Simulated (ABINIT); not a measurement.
# TlBr (Pm-3m): G0W0 in ABINIT against the screening cutoff in the self-energy, part 2 of 2

Aim: move the screening cutoff in the self-energy of a G0W0 run on TlBr (Pm-3m) over a wide range.

ABINIT 10.8.3; PBE and many-body steps on it, plane waves. Known limits of the many-body steps: not at the basis limit; exchange with frozen shells missing; no spin-orbit coupling; coarse k mesh.

So far. Step 5 (4.2 Ha): The gap on the mesh goes from 1.86 eV to 2.81 eV, a correction of +0.95 eV. Step 6 (6 Ha): Against the run before, the gap moves by +0.069 eV.

**7. 9 Ha**

Level of this step: G0W0 on PBE, plane waves, norm-conserving pseudopotentials (ABINIT).

Contents of run.abi:

```
acell 3*1.0 Angstrom
rprim 
  3.980000000000 0.000000000000 0.000000000000
  0.000000000000 3.980000000000 0.000000000000
  0.000000000000 0.000000000000 3.980000000000
ntypat 2
znucl 81 35
natom 2
typat 1 2
xred 
  0.000000000000 0.000000000000 0.000000000000
  0.500000000000 0.500000000000 0.500000000000
pp_dirpath "pseudos"
pseudos "Tl.upf, Br.upf"
ecut 27
ngkpt 4 4 4
nshiftk 1
shiftk 0 0 0
kptopt 1
chksymbreak 0
istwfk *1
occopt 1
irdwfk 1
optdriver 4
nband 575
gwcalctyp 0
ecutsigx 27
symsigma 1
nkptgw 2
kptgw 
  0.5000000000 0.0000000000 0.0000000000
  0.0000000000 0.0000000000 0.0000000000
bdgw 
  8 13
  8 12
ecuteps 9
irdscr 1
ppmodel 1
indata_prefix "in"
outdata_prefix "out"
tmpdata_prefix "tmp"
```

Run with:

```console
> OMP_NUM_THREADS=1 mpirun -n 4 abinit run.abi > log
```

The log of the run:

```text
.Version 10.8.3 of ABINIT. v10.8.2 released Aug 2026.

 Symmetries : space group Pm -3 m (#221); Bravais cP (primitive cubic)
[... echo of the input left out ...]
== DATASET  1 ==================================================================
-   mpi_nproc: 4, omp_nthreads: 1 (-1 if OMP is not activated)

--- !DatasetInfo
iteration_state: {dtset: 1, }
dimensions: {natom: 2, nkpt: 10, mband: 575, nsppol: 1, nspinor: 1, nspden: 1, mpw: 2897, }
cutoff_energies: {ecut:  27.0, pawecutdg:  -1.0, }
[...]
Band     E0 <VxcDFT>   SigX SigC(E0)      Z dSigC/dE  Sig(E)    E-E0       E
[...]
11   9.211  -8.096  -3.650  -4.125   0.818  -0.222  -7.833   0.263   9.473
       12   9.211  -8.096  -3.650  -4.125   0.818  -0.222  -7.833   0.263   9.473

== END DATASET(S) ==============================================================
================================================================================

 -outvars: echo values of variables after computation  --------
           etotal      0.0000000000E+00
            nband         575
             nkpt          10
          spgroup         221
 [... the other variables as echoed above ...]

 Calculation completed.
```

Wall time 4 min (4 MPI ranks of AMD EPYC 7R13 (Zen 3), shared host); peak memory 3 GiB.

Numbers from this step:

| Property | Result |
| --- | --- |
| G0W0 gap on the points computed | 2.927 eV |
| starting gap on the mesh | 1.863 eV |
| k of the valence top | 0.5, 0, 0 |
| k of the conduction bottom | 0.5, 0, 0 |
| least direct G0W0 gap on the computed points | 2.927 eV |

Against the run before, the gap moves by +0.048 eV.

**8. 12 Ha**

run.abi, as its differences from that of step 7:

```diff
@@ -35,3 +35,3 @@
   8 12
-ecuteps 9
+ecuteps 12
 irdscr 1
```

The log of the run:

```text
.Version 10.8.3 of ABINIT. v10.8.2 released Aug 2026.

 Symmetries : space group Pm -3 m (#221); Bravais cP (primitive cubic)
[... echo of the input left out ...]
== DATASET  1 ==================================================================
-   mpi_nproc: 4, omp_nthreads: 1 (-1 if OMP is not activated)

--- !DatasetInfo
iteration_state: {dtset: 1, }
dimensions: {natom: 2, nkpt: 10, mband: 575, nsppol: 1, nspinor: 1, nspden: 1, mpw: 2897, }
cutoff_energies: {ecut:  27.0, pawecutdg:  -1.0, }
[...]
Band     E0 <VxcDFT>   SigX SigC(E0)      Z dSigC/dE  Sig(E)    E-E0       E
[...]
11   9.211  -8.096  -3.650  -4.126   0.818  -0.222  -7.834   0.262   9.472
       12   9.211  -8.096  -3.650  -4.126   0.818  -0.222  -7.834   0.262   9.472

== END DATASET(S) ==============================================================
================================================================================

 -outvars: echo values of variables after computation  --------
           etotal      0.0000000000E+00
            nband         575
             nkpt          10
          spgroup         221
 [... the other variables as echoed above ...]

 Calculation completed.
```

Run time: 10 min. Hardware: 4 MPI ranks; peak memory 4.8 GiB.

This step gave:

* G0W0 gap on the points computed: 2.945 eV
* starting gap on the mesh: 1.863 eV
* k of the valence top: 0.5, 0, 0
* k of the conduction bottom: 0.5, 0, 0
* least direct G0W0 gap on the computed points: 2.945 eV

Against the run before, the gap moves by +0.018 eV.

**9. The runs together**

Times are wall times on 4 MPI ranks of AMD EPYC 7R13 (Zen 3), shared host, good to a factor of about two. A run's time includes the screening step that it read.

```
   run   mesh  bands  screening cutoff (eV)  DFT gap (eV)  gap on the mesh (eV)  direct (eV)  ε∞ used     time
1.2 Ha  4×4×4    575                   32.7         1.863                 2.397        2.397     6.53    7 min
2.4 Ha  4×4×4    575                   65.3         1.863                 2.678        2.678     6.53  7.1 min
4.2 Ha  4×4×4    575                  114.3         1.863                 2.810        2.810     6.53  7.4 min
  6 Ha  4×4×4    575                  163.3         1.863                 2.879        2.879     6.53  8.3 min
  9 Ha  4×4×4    575                  244.9         1.863                 2.927        2.927     6.53   11 min
 12 Ha  4×4×4    575                  326.5         1.863                 2.945        2.945     6.53   17 min
```

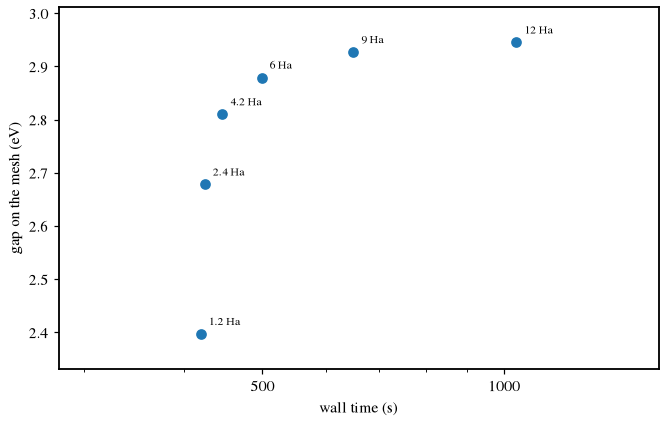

Result against wall time.

**10. Results**

| Property | Result |
| --- | --- |
| 1.2 Ha | 2.397 eV |
| 2.4 Ha | 2.678 eV |
| 4.2 Ha | 2.810 eV |
| 6 Ha | 2.879 eV |
| 9 Ha | 2.927 eV |
| 12 Ha | 2.945 eV |
| known limits | not at the basis limit; exchange with frozen shells missing; no spin-orbit coupling; coarse k mesh |

What this shows: The setting moved: screening cutoff in the self-energy. From 1.2 Ha to 12 Ha the gap moves by +0.55 eV, for 2.5 times the time. The last step still moves it by +0.018 eV. Bands and screening cutoff are coupled, so a series along one setting does not show full convergence. Bands and cutoff are finite, so the gap is not at the basis limit. The miss can reach some tenths of an eV and take either sign; the mesh is an error of its own. In the G0W0 runs levels were corrected at 2 k points alone, so a gap called «on the mesh» is the least over those, and an edge elsewhere would be missed. The 4×4×4 mesh is coarse for this cell, which bears on the long-range parts of exchange and screening. Where an edge is built on 6p states of lead, bismuth or thallium, scalar-relativistic gaps usually stand too wide, by a few tenths to over one eV. The norm-conserving file of at least one element keeps a d shell over frozen s and p shells of the same row. Exchange with those shells is missing from the self-energy, an error of 0.3 to 0.9 eV in cases checked, whose sign depends on which edge lies on those atoms. The many-body steps are scalar-relativistic: spin-orbit coupling is not in them.

[Paths, hosts, dates, memory and timing lines, banners, echoed tables and standing remarks are left out of the program output.]

[Logs are printed without paths, hosts, clocks, repeated set-up lines and the standing remarks that a program may print on its own settings, such as how far it seeks lower states.]

[Runs of the session that timed out or met a known fault of the program may be left out.]

[Hosts, paths, dates, database ids (printed as entryN), source tags and the programs' standing remarks are cut or masked in the printed files.]

[G0W0 gaps are taken among the corrected bands and points alone; a level outside them can change the order at an edge.]

[Where the unnamed code stands beside ABINIT at settings called matched, ABINIT's density can come from a denser mesh and the files from another edition; pairs whose starting gaps differed by over 0.03 eV were left out, so agreement reads better than it is.]
